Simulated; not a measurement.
## AlN: single-point calculation

The run: single-point calculation of AlN (P6₃mc, 4 atoms in the cell). Method and program: DFT, PBE, plane waves, PAW, PAW set soft_1, no spin polarisation.

The structure derives from an entry of the Crystallography Open Database.

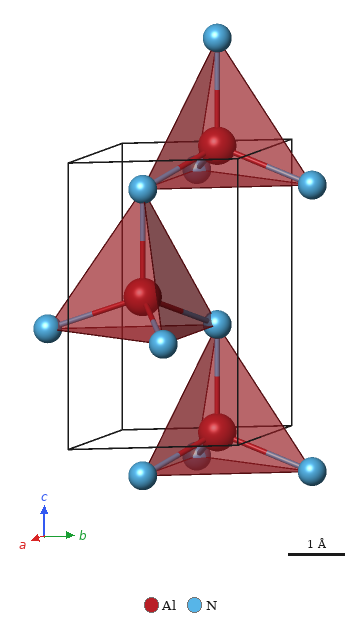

Figure 1. The structure as given in the input (polyhedral view of the cell of the calculation, seen slightly off an axis; polyhedra are completed across the faces of the cell).

## Input file
```yaml
crystal:
  lattice:
    - [3.1298889828, 0.0, 0.0]
    - [-1.5649444914, 2.7105633702, 0.0]
    - [0.0, 0.0, 5.2176]
  atoms:
    - { symbol: Al, position: [0.3333333333, 0.6666666667, 0.0045652945] }
    - { symbol: Al, position: [0.6666666667, 0.3333333333, 0.5045652945] }
    - { symbol: "N", position: [0.3333333333, 0.6666666667, 0.3804347055] }
    - { symbol: "N", position: [0.6666666667, 0.3333333333, 0.8804347055] }
basis:
  ecutwfc: 520.0
kpoints:
  mp_grid: { grid: [11, 11, 8] }
hamiltonian:
  xc: pbe
  pseudopotentials: { kind: paw, paw: { folder: soft_1 } }
scf:
  occupations: { method: gaussian, width: 0.05 }
output:
  forces: true
  eigenvalues: true
  stress: true
```

Hardware: 1 thread of Arm Neoverse N1, 98 GiB of memory available, shared host.

Launch command:
```bash
dft run input.yaml --threads 1 --pin off --max-ram 2048MiB --backend cpu --events-out ev --progress --plain --runs-dir out
```

## Log
```
Engine: dft, aarch64-unknown-linux-gnu
Pseudopotentials: kind: paw
Pseudopotential: Al, paw, valence charge 3, recommended cutoff 420 eV (normal), [file]
Pseudopotential: N, paw, valence charge 5, recommended cutoff 420 eV (normal), [file]
Functional definition: PBE
  parameter kappa = 0.804
  parameter beta = 0.06672455060314922
  exchange = pbe_x(kappa = kappa, mu = beta*pi^2/3)
  correlation = pbe_c(beta = beta)
Crystal: 4 atoms, lattice volume = 44.265 Å³
Basis set: ecut = 520 eV, 1189 PW (Γ), exchange–correlation on 48×48×80 points (8 copies of the dense FFT grid, shifted against one another)
Bands: 12, of which v1, the nominal top of the filled ones, is band 8 counted from 1 (7 counted from 0)
Symmetry: 12 space group operations
Space group: P63mc (ITA 186), of the structure as read, at distance tolerance 3.5e-5 Å
k-points: 80 of 968 (time reversal used)
Non-local potential: Al, projectors of the file, l = 0: 2, l = 1: 2, l = 2: 1
Non-local potential: N, projectors of the file, l = 0: 2, l = 1: 2, l = 2: 1
PAW form: soft (Blöchl's): semilocal exchange-correlation on the pseudo side does not see the compensation charge
PAW one-centre angular grid: Al, 110 points (default); XC on 64 Gauss nodes
PAW one-centre angular grid: N, 110 points (default); XC on 64 Gauss nodes
Initial density: superposition of atomic densities (chi_scale 0.1, normalization cell, long waves kept (reshape's long-wave potential 0.00 eV rms))
Initial wavefunctions: pseudopotential atomic-orbital guess
Functional: x = pbe(κ = 0.804, μ = 0.2195149727645171), c = pbe(β = 0.06672455060314922)
SCF iter   1: F=—  HF=-1851.112734 eV  |F-HF|=—  |Δ(HF+E_count)|=         —  Δρ=1.29e-1  dr2=9.36e0  ethr=3.10e-3  ⟨swp⟩=5.5  Hψ=5859  notcnv=0
preconditioner: auto → none  [insulator: Δε(μ)=4.966 eV  Ē_g=13.752 eV  σ=0.050 eV  W_gap=1.00  n_scr=2 (ndim 8)  ℏωp=22.3 eV  f_vac=0.000  D(μ)=0.00/eV (n_scr^D=0)  ε∞_Penn≈3.6]
SCF iter   2: F=—  HF=-1848.527159 eV  |F-HF|=—  |Δ(HF+E_count)|=    2.59e0  Δρ=3.42e-2  dr2=3.83e-1  ethr=3.10e-3  ⟨swp⟩=2.9  Hψ=2820  notcnv=0
SCF iter   3: F=—  HF=-1848.454575 eV  |F-HF|=—  |Δ(HF+E_count)|=   7.26e-2  Δρ=1.32e-2  dr2=4.68e-2  ethr=2.40e-3  ⟨swp⟩=1.0  Hψ=1104  notcnv=0
SCF iter   4: F=—  HF=-1848.449841 eV  |F-HF|=—  |Δ(HF+E_count)|=   4.73e-3  Δρ=4.60e-4  dr2=4.02e-5  ethr=2.92e-4  ⟨swp⟩=2.0  Hψ=1286  notcnv=0
SCF iter   5: F=—  HF=-1848.449841 eV  |F-HF|=—  |Δ(HF+E_count)|=   2.12e-7  Δρ=8.02e-5  dr2=1.25e-6  ethr=2.52e-7  ⟨swp⟩=2.0  Hψ=1600  notcnv=0
SCF iter   6: F=-1848.449842 eV  HF=-1848.449842 eV  |F-HF|=3.32e-8  |Δ(HF+E_count)|=   5.56e-7  Δρ=1.14e-5  dr2=4.44e-8  ethr=6.25e-10  ⟨swp⟩=5.2  Hψ=5150  notcnv=0
SCF 1 converged in 6 iterations: F = -1848.449842 eV  dr2 = 4.44e-8
  greatest PAW one-centre occupation: 0.786 electrons in one spin orbital (limit 2), on the N atom at site 3 (counted from 0), in its partial waves of l = 0
```

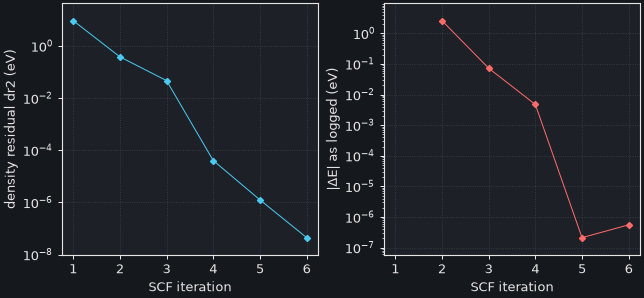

Figure 2. Convergence of the self-consistent field: density residual dr2 and size of the energy change against the SCF iteration. The residual falls at every step.

```
SCF converged after 6 iterations
Free energy (F): -1848.449842 eV
Harris-Foulkes:  -1848.449842 eV  (|F-HF|=3.32e-8)
Internal energy: -1848.449842 eV  (E = F + TS)
E sigma→0 (E₀):  -1848.449842 eV
Fermi energy:    8.299713 eV
--- Per-component energies (eV) ---
  E_band       = 22.597811
  E_kinetic    = 308.469627
  E_local      = -431.327295  (includes V_loc(G=0)·N_el)
  E_nonlocal   = 88.407116
  E_hartree    = 158.309998
  E_xc         = -196.652237
  E_vxc        = -212.096207  (∫ρ·V_xc dr)
  E_paw        = -1195.032353  (= ΣΔE_a)
  E_vpaw       = -47.471391  (= ΣTr[D̂ρ^β])
  E_aug_tail   = -0.000062  (compensation charges beyond the density's cutoff)
  E_ewald      = -580.624636
  E_smearing   = -0.000000  (= −TS)
  E_closure    = -0.000000  (closes the sum)
  Σ components = -1848.449842   (vs F -1848.449842, Δ=0.00e0)
--- Forces (eV/Å), atoms counted from 1 ---
  atom   1  Al     0.00000000     0.00000000    -0.00109474
  atom   2  Al    -0.00000000    -0.00000000    -0.00109474
  atom   3  N      0.00000000     0.00000000     0.00118928
  atom   4  N     -0.00000000     0.00000000     0.00118928
  max |Σ_I F_I| component: 1.89e-4 eV/Å
--- Stress (GPa, compression-positive) ---
       -3.130407       0.000000      -0.000000
        0.000000      -3.130407       0.000000
       -0.000000       0.000000     -13.777507
  P = ⅓ Tr σ = -6.6794 GPa (-66.794 kbar)
--- Band table (eV; the first three rows and the last of 80) ---
  k-point 0: bands = ["-8.2866", "-6.4718", "0.6738", "5.9005", "5.9005", "6.3227", "6.4312", "6.4312", "10.1678", "13.0727", "16.4195", "17.6544"]
  k-point 1: bands = ["-8.2345", "-6.5691", "0.8611", "5.9197", "5.9197", "5.9617", "6.4100", "6.4100", "10.4855", "13.0946", "16.3296", "17.6407"]
  k-point 2: bands = ["-8.0814", "-6.8263", "1.3852", "5.1246", "5.9748", "5.9748", "6.3500", "6.3500", "11.1899", "13.1156", "16.1348", "17.4010"]
  k-point 79: bands = ["-5.9463", "-5.9463", "1.8500", "1.8500", "3.1001", "3.1001", "5.5865", "5.5865", "13.1534", "13.1534", "14.2962", "14.2962"]
```

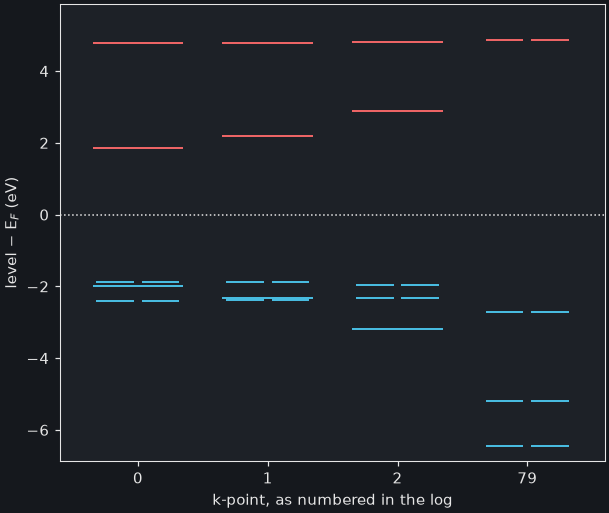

Figure 3. Kohn–Sham levels near the Fermi level (dotted) at the few k-points that the log prints; levels within 0.02 eV of each other stand side by side. Among these points the highest filled and lowest empty levels are 3.74 eV apart, which is the gap on the mesh.

## Results in brief

```csv
quantity,value
outcome,converged
space group (tolerance 0.01 Å),P6₃mc (186)
electrons treated,16
free energy,−1848.4498 eV
Fermi energy,8.300 eV
gap on the k-point mesh,3.74 eV
pressure,−6.68 GPa
largest force (length of the vector),0.001 eV/Å
wall time,9.3 s
peak memory,0.34 GiB
```

## Notes

Settings chosen away from the usual ones: kpoints.mp_grid.grid set to [11, 11, 8] (from [9, 9, 6]).
